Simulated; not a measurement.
## Field-gradient calculation, with input and output: SrCu₂B₂O₆ (part 1 of 2)

- system: SrCu₂B₂O₆ (I222, 22 atoms in the cell)
- method: DFT PBE+U, scalar-relativistic, plane waves, PAW, Ueff = 4 eV on Cu d, spin-polarised

The structure derives from an entry of the Crystallography Open Database. Figures and captions count atoms from 1; the log counts them from 0 in places.

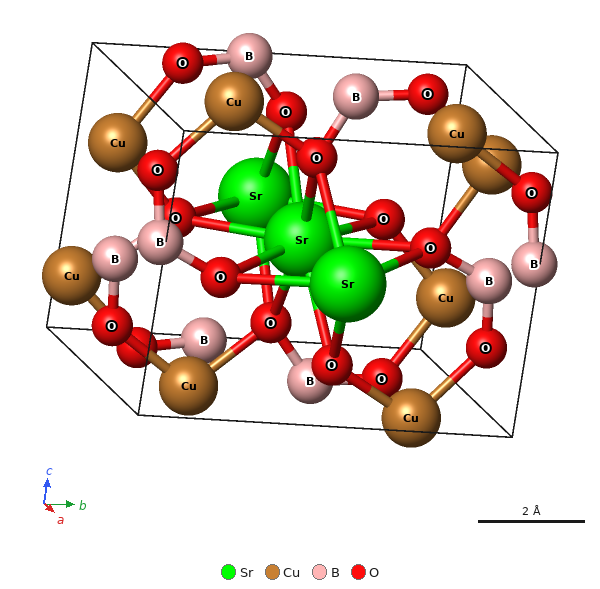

The structure as given in the input (ball-and-stick view of the reduced cell, seen slightly off an axis).

Key numbers

| quantity | value |
| --- | --- |
| outcome | converged |
| space group (tolerance 0.01 Å) | I222 (23) |
| electrons treated | 180 |
| free energy | −41031.5997 eV |
| Fermi energy | 6.425 eV |
| gap on the k-point mesh | 1.37 eV |
| net moment of the cell | 0.00 μB |
| integrated absolute moment | 3.88 μB |
| pressure | 0.01 GPa |
| field gradient V_zz (10²¹ V/m²) | Sr −0.87, Sr −0.86, Cu −6.66, Cu −6.66, Cu −6.66, Cu −6.66, B 2.48, B 2.48 (the first 8 of 22 sites) |
| largest force (length of the vector), held atoms and coordinates included | 0.005 eV/Å |
| hardware | 8 threads of Intel Xeon @ 2.50GHz (Skylake/Cascade Lake), 189 GiB of memory available, shared host |
| wall time | 48 s (CPU time 5.1 min) |
| peak memory | 2.4 GiB |

Remarks

Warnings of the run: the field gradients leave out spin–orbit coupling.

Input file
```yaml
crystal:
  lattice:
    - [-4.5503993129, 4.5475667958, 3.4328874639]
    - [4.5503993129, -4.5475668015, 3.4328874715]
    - [4.5503993129, 4.5475668015, -3.4328874715]
  atoms:
    - { symbol: Sr, position: [0.5, -2.45e-08, 0.4999999755] }
    - { symbol: Sr, position: [0.0, 0.4999999839, 0.4999999839] }
    - { symbol: Cu, position: [0.3912086504, 0.3908539866, 0.2304183064], spin: 0.67 }
    - { symbol: Cu, position: [0.6087913496, 0.839209656, -0.0003546638], spin: 0.67 }
    - { symbol: Cu, position: [0.1604356788, 0.1607903497, 0.7695817025], spin: -0.67 }
    - { symbol: Cu, position: [0.8395643212, 0.6091460237, 0.0003546709], spin: -0.67 }
    - { symbol: B, position: [0.5414561486, 0.5406716096, 0.5925787666] }
    - { symbol: B, position: [0.4585438514, 0.051122618, -0.000784539] }
    - { symbol: B, position: [0.948092847, 0.948877378, 0.4074212503] }
    - { symbol: B, position: [0.051907153, 0.4593284032, 0.000784531] }
    - { symbol: O, position: [0.6188708406, 0.6184595597, 0.8033756038] }
    - { symbol: O, position: [0.3811291594, 0.1845047631, -0.000411281] }
    - { symbol: O, position: [0.815083972, 0.8154952414, 0.1966244119] }
    - { symbol: O, position: [0.184916028, 0.3815404399, 0.0004112695] }
    - { symbol: O, position: [0.4053698063, 0.5863113922, 0.4764222718] }
    - { symbol: O, position: [0.4127288805, 0.8893646463, 0.8173390053] }
    - { symbol: O, position: [0.1098891386, 0.9289475483, 0.5235777421] }
    - { symbol: O, position: [0.0720256109, 0.5953898663, 0.1826609758] }
    - { symbol: O, position: [0.5946301937, 0.0710524655, 0.1809415859] }
    - { symbol: O, position: [0.5872711195, 0.4046101248, 0.4766357658] }
    - { symbol: O, position: [0.8901108614, 0.4136886034, 0.8190584097] }
    - { symbol: O, position: [0.9279743891, 0.1106353649, 0.5233642553] }
basis:
  ecutwfc: 420
  ecutrho_ratio: 4
kpoints:
  mp_grid: { grid: [4, 4, 4] }
hamiltonian:
  xc: pbe
  hubbard: { sites: [{ species: Cu, l: d, u_eff: 4.0 }] }
  pseudopotentials: { kind: paw, frozen_core: stored }
scf:
  occupations: { method: gaussian, width: 0.05 }
  lower_state_search: "off"
output:
  forces: true
  stress: true
  eigenvalues: true
  populations: true
  hubbard: { sites: [{ species: Cu, l: d }] }
  efg:
    contact_densities: true
    quadrupole_moments_barn: { B: 0.04059, Sr: 0.305, Cu: -0.22, O: -0.02558 }
magnetization:
  spin_polarized: true
checkpoint:
  read: start.run
  write: ck
  compress: false
  write_wavefunctions: false
  write_every: 100000
```

Launched with:
```bash
dft run input.yaml --threads 8 --pin off --max-ram 22528MiB --backend cpu --events-out ev --progress --plain --runs-dir out
```

What the program printed
```
Sr: projections on atomic orbitals take those of the free atom [Ar 3d10] 4s2 4p6 5s2, of charge +0.00 (hamiltonian.pseudopotentials.projection_atoms); the dataset's partial waves leave at most 2.8e-6 of an orbital's norm unspanned inside its sphere
Cu: projections on atomic orbitals take those of the free atom [Ne] 3s2 3p6 3d10 4s1, of charge +0.00 (hamiltonian.pseudopotentials.projection_atoms); the dataset's partial waves leave at most 2.0e-6 of an orbital's norm unspanned inside its sphere
B: projections on atomic orbitals take those of the free atom [He] 2s2 2p1, of charge +0.00 (hamiltonian.pseudopotentials.projection_atoms); the dataset's partial waves leave at most 3.0e-9 of an orbital's norm unspanned inside its sphere
O: projections on atomic orbitals take those of the free atom [He] 2s2 2p4, of charge +0.00 (hamiltonian.pseudopotentials.projection_atoms); the dataset's partial waves leave at most 1.9e-8 of an orbital's norm unspanned inside its sphere
Sr: output.efg is read without spin–orbit coupling, which moves field gradients at and beside such atoms by some per cent and up to a factor of two; PAW files take it under magnetization.noncollinear and magnetization.spin_orbit
Engine: dft, x86_64-unknown-linux-gnu
Pseudopotentials: kind: paw
Pseudopotential: Sr, paw, valence charge 10, recommended cutoff 420 eV (normal), Sr.paw
Pseudopotential: Cu, paw, valence charge 19, recommended cutoff 420 eV (normal), Cu.paw
Pseudopotential: B, paw, valence charge 3, recommended cutoff 420 eV (normal), B.paw
Pseudopotential: O, paw, valence charge 6, recommended cutoff 420 eV (normal), O.paw
Functional definition: PBE
  parameter kappa = 0.804
  parameter beta = 0.06672455060314922
  exchange = pbe_x(kappa = kappa, mu = beta*pi^2/3)
  correlation = pbe_c(beta = beta)
Crystal: 22 atoms, lattice volume = 284.150 Å³
Basis set: ecut = 420 eV, 5575 PW (Γ), exchange–correlation on 100×100×100 points (8 copies of the dense FFT grid, shifted against one another)
Bands: 114, of which v1, the nominal top of the filled ones, is band 90 counted from 1 (89 counted from 0)
Symmetry: 2 space group operations
Space group: C2 (ITA 5), of the structure as read, at distance tolerance 6.6e-5 Å
Magnetic group: BNS 23.51 (UNI 149), of the structure as read, at distance tolerance 6.6e-5 Å
k-points: 24 of 64 (time reversal used)
Non-local potential: Sr, projectors of the file, l = 0: 3, l = 1: 2, l = 2: 2
Non-local potential: Cu, projectors of the file, l = 0: 3, l = 1: 2, l = 2: 3, l = 3: 1
Non-local potential: B, projectors of the file, l = 0: 2, l = 1: 2, l = 2: 1
Non-local potential: O, projectors of the file, l = 0: 2, l = 1: 2, l = 2: 1
PAW form: soft (Blöchl's): semilocal exchange-correlation on the pseudo side does not see the compensation charge
PAW one-centre angular grid: Sr, 110 points (default); XC on 64 Gauss nodes
PAW one-centre angular grid: Cu, 590 points (default); XC on 64 Gauss nodes
PAW one-centre angular grid: B, 110 points (default); XC on 64 Gauss nodes
PAW one-centre angular grid: O, 110 points (default); XC on 64 Gauss nodes
Initial density: read from a saved state, or passed on in memory by an earlier SCF of this step, an earlier step, the calling program or the single point that the run made first
Stability of the state it starts from, as read at its close in the collinear treatment: not read negative (Ritz values of 1 − χ₀K, real part plus size of imaginary part, from 1.0 to 1.4, by its mixing steps under the symmetry group of the SCF that read it); its run was given moments
Starting moments: Σ|m| = 2.68 μB on 4 of 22 sites; this step starts from the density that it was given
Initial wavefunctions: pseudopotential atomic-orbital guess
Functional: x = pbe(κ = 0.804, μ = 0.2195149727645171), c = pbe(β = 0.06672455060314922)
iter 1 solved again at ethr=6.60e-7 eV; its pass at ethr=3.10e-3 eV (dr2=1.19e-3 eV) is discarded
SCF iter   1: F=—  HF=-41031.599934 eV  |F-HF|=—  |Δ(HF+E_count)|=         —  Δρ=1.36e-6 (↑1.35e-6 ↓1.36e-6)  dr2=1.33e-8  dr2_m=3.22e-10  M=0.000 μB ∫|m|=3.920 μB  β_m=0.30  ethr=6.60e-7  ⟨swp⟩=4.2  Hψ=41592  notcnv=0  defer=2
eigensolver tolerance schedule: the retry pair's looser diagonalisation over-reported the residual by 89052.26 of it (diagonalisation noise at an unbounded share of the residual, at the tolerance the schedule requests for it); recorded, not acted on — ethr = c·dr2/N_el stays at c = 1.0e-1
preconditioner: auto → Resta (q_TF=auto, 2.528 Å⁻¹)  ε∞=4.7  [insulator: Δε(μ)=1.368 eV  Ē_g=13.778 eV  σ=0.050 eV  W_gap=1.00  n_scr=70 (ndim 8)  ℏωp=26.4 eV  f_vac=0.137  D(μ)=0.00/eV (n_scr^D=0)  ε∞_Penn≈4.7]
spin=Collinear: Resta preconditioning applied to the charge; magnetization (m = ρ↑ − ρ↓) channel mixes plain (no charge-response kernel on spin).
SCF iter   2: F=—  HF=-41031.599723 eV  |F-HF|=—  |Δ(HF+E_count)|=   2.11e-4  Δρ=9.48e-7 (↑9.43e-7 ↓9.48e-7)  dr2=6.61e-9  dr2_m=7.71e-11  M=0.000 μB ∫|m|=3.920 μB  β_m=0.24  ethr=7.41e-12  ⟨swp⟩=10.6  Hψ=29595  notcnv=0
SCF iter   3: F=-41031.599723 eV  HF=-41031.599723 eV  |F-HF|=1.29e-9  |Δ(HF+E_count)|=   1.24e-9  Δρ=4.35e-7 (↑4.34e-7 ↓4.35e-7)  dr2=1.46e-9  dr2_m=4.66e-12  M=0.000 μB ∫|m|=3.920 μB  ethr=3.67e-12  ⟨swp⟩=1.0  Hψ=13663  notcnv=0
SCF 1 converged in 3 iterations: F = -41031.599723 eV  dr2 = 1.46e-9
  greatest PAW one-centre occupation: 1.000 electrons in one spin orbital (limit 2), on the Cu atom at site 5 (counted from 0), in its partial waves of l = 0
SCF converged after 3 iterations
Magnetization: 0.0000 μB (90.0000 up, 90.0000 down)
Absolute magnetization: 3.8797 μB (∫|ρ↑−ρ↓|, with the PAW one-centre terms)
Spin contamination: 1.8861 ħ² per cell (⟨S²⟩ above its minimum at these occupations)
Per-site moments (μB) at R_I (Å): [(3.878537014367908e-11, 1.0918064590710121), (9.262488911298431e-10, 1.088191290334903), (0.6052312594318053, 0.8036253782841543), (0.6052312594318053, 0.8036253782841545), (-0.6052313105094125, 0.8036253227201933), (-0.605231310509413, 0.8036253227201932), (-0.0015871792962510295, 0.5649073761219476), (-0.00158717929625102, 0.5649073761219476), (0.0015871800219451164, 0.564907374792276), (0.001587180021944986, 0.5649073747922763), (0.0031877868118580332, 0.5649073761219476), (0.003187786811858046, 0.5649073761219476), (-0.0031877677718294864, 0.564907374792276), (-0.0031877677718294478, 0.5649073747922763), (0.0759211152744531, 0.5733402347595168), (0.0847596198405662, 0.5736930100518304), (-0.07592112581500114, 0.5733402254801949), (-0.0847595896338907, 0.573692995182452), (0.07592111527445322, 0.5733402347595167), (0.08475961984056617, 0.57369301005183), (-0.07592112581500136, 0.5733402254801955), (-0.0847595896338907, 0.5736929951824524)]
Free energy (F): -41031.599723 eV
Harris-Foulkes:  -41031.599723 eV  (|F-HF|=1.29e-9)
Internal energy: -41031.599723 eV  (E = F + TS)
E sigma→0 (E₀):  -41031.599723 eV
Fermi energy:    6.424702 eV
--- Per-component energies (eV) ---
  E_band       = -2651.104912
  E_kinetic    = 3980.733392
  E_local      = -30969.781511  (includes V_loc(G=0)·N_el)
  E_nonlocal   = 2592.554257
  E_hartree    = 13096.641656
  E_xc         = -1710.625825
  E_vxc        = -2056.960624  (∫ρ·V_xc dr)
  E_hubbard    = 2.460045  (on-site DFT+U / exact-exchange correction)
  E_vhub       = -70.042186  (the Hubbard potential's part of the band-sum identity)
  E_paw        = -14251.425845  (= ΣΔE_a)
  E_vpaw       = -2320.922687  (= ΣTr[D̂ρ^β])
  E_aug_tail   = 0.031408  (compensation charges beyond the density's cutoff)
  E_ewald      = -13772.187301
  E_smearing   = -0.000000  (= −TS)
  E_closure    = -0.000000  (closes the sum)
  Σ components = -41031.599723   (vs F -41031.599723, Δ=0.00e0)
--- Forces (eV/Å), atoms counted from 1 ---
  atom   1  Sr     0.00000110     0.00000000     0.00000000
  atom   2  Sr     0.00000081     0.00000000     0.00000000
  atom   3  Cu     0.00369637     0.00347328     0.00102071
  atom   4  Cu     0.00369637    -0.00347328    -0.00102071
  atom   5  Cu    -0.00369733    -0.00347308     0.00102099
  atom   6  Cu    -0.00369733     0.00347308    -0.00102099
  atom   7  B     -0.00224127    -0.00123453    -0.00339403
  atom   8  B     -0.00224127     0.00123453     0.00339403
  atom   9  B      0.00223944     0.00123553    -0.00339241
  atom  10  B      0.00223944    -0.00123553     0.00339241
  atom  11  O     -0.00226434     0.00075776     0.00165821
  atom  12  O     -0.00226434    -0.00075776    -0.00165821
  atom  13  O      0.00226566    -0.00075930     0.00165770
  atom  14  O      0.00226566     0.00075930    -0.00165770
  atom  15  O     -0.00011463    -0.00060699    -0.00230925
  atom  16  O      0.00316786     0.00043960     0.00211878
  atom  17  O      0.00011408     0.00060714    -0.00230996
  atom  18  O     -0.00316681    -0.00043701     0.00211962
  atom  19  O     -0.00011463     0.00060699     0.00230925
  atom  20  O      0.00316786    -0.00043960    -0.00211878
  atom  21  O      0.00011408    -0.00060714     0.00230996
  atom  22  O     -0.00316681     0.00043701    -0.00211962
  max |Σ_I F_I| component: 3.85e-8 eV/Å
--- Stress (GPa, compression-positive) ---
        0.001690       0.000000       0.000000
        0.000000      -0.010866       0.000000
        0.000000       0.000000       0.044059
  P = ⅓ Tr σ = 0.0116 GPa (0.116 kbar)
```
